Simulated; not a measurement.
## Single-point calculation, with input and output: CH4OSSi

CH4OSSi, computed with RKS B2PLYP (frozen core)/def2-TZVPP.

The geometry comes from this level: PBE0-D4/def2-TZVP.

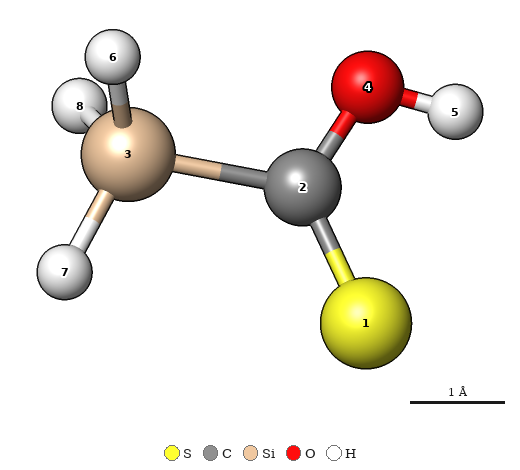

Figure 1. The input geometry (ball-and-stick view, seen at a tilt; atoms are numbered from 1 in the order of the input).

Input file
```yaml
crystal:
  periodic: [false, false, false]
  atoms:
    - {symbol: S, position_ang: [1.657291, -0.035552, -0.556758]}
    - {symbol: C, position_ang: [0.122268, -0.030512, -0.027562]}
    - {symbol: Si, position_ang: [-0.590135, -1.347424, 1.145133]}
    - {symbol: O, position_ang: [-0.766420, 0.901171, -0.366254]}
    - {symbol: H, position_ang: [-0.323377, 1.533541, -0.958418]}
    - {symbol: H, position_ang: [-1.014420, -0.670933, 2.397154]}
    - {symbol: H, position_ang: [0.456448, -2.354688, 1.413890]}
    - {symbol: H, position_ang: [-1.773498, -1.965206, 0.494651]}
basis:
  gaussian: {orbitals: def2-TZVPP}
hamiltonian: {xc: {name: B2PLYP}}
```

Machine: 4 threads of Arm Neoverse V1, 23 GiB of memory available, shared host.

Run as:
```bash
dft run in.yaml --threads 4 --pin off --events-out ev --progress --plain --max-ram 9574MiB
```

What the program printed
```
Functional definition: B2PLYP
  name "B2PLYP"
  cite "Grimme, J. Chem. Phys. 124, 034108 (2006) doi:10.1063/1.2148954"
  cite "Becke, Phys. Rev. A 38, 3098 (1988) doi:10.1103/PhysRevA.38.3098"
  cite "Lee, Yang & Parr, Phys. Rev. B 37, 785 (1988) doi:10.1103/PhysRevB.37.785"
  parameter a = 0.53
  parameter c = 0.27
  exchange = (1 - a)*b88_x + a*exact_x
  correlation = (1 - c)*lyp_c + c*(mp2_os + mp2_ss)
1192 factors; integrals over basis functions are off by at most 8.1e-4 eV
mean field evaluation 1: about -21845.9712 eV, gradient 3.5e1 eV
mean field evaluation 2: about -21846.1370 eV, gradient 3.5e1 eV
mean field evaluation 4: about -21848.2623 eV, gradient 5.5e0 eV
mean field evaluation 8: about -21848.3391 eV, gradient 6.7e-1 eV
mean field evaluation 16: about -21848.3402 eV, gradient 2.3e-4 eV
mean field -21848.34023536 eV, -802.9116943127 hartree, gradient 1.2e-6 eV, S^2 0.000000; 0 other end points of the search recorded, 0 dependent functions left out
12 core orbitals not correlated: weight in the atoms' cores, before any rotation towards them, 1.000 or more for the frozen orbitals, at most 0.000 for the correlated occupied ones
reference -21848.34039667 eV, -802.9117002408 hartree; 12, 12 occupied and 178, 178 virtual orbitals, 1192 factors
second order -23.28529317 eV of doubles, -0.00000000 eV of singles
Total energy: -21854.62742583 eV, -803.1427443007 hartree
```

Key numbers

| quantity | value |
| --- | --- |
| outcome | converged |
| total energy | −21854.6274 eV |
| mean-field energy | −21848.3404 eV |
| SCF solution under orbital rotations | stable |
| wall time | 3.7 s (CPU time 14 s) |
| peak memory | 0.49 GiB |
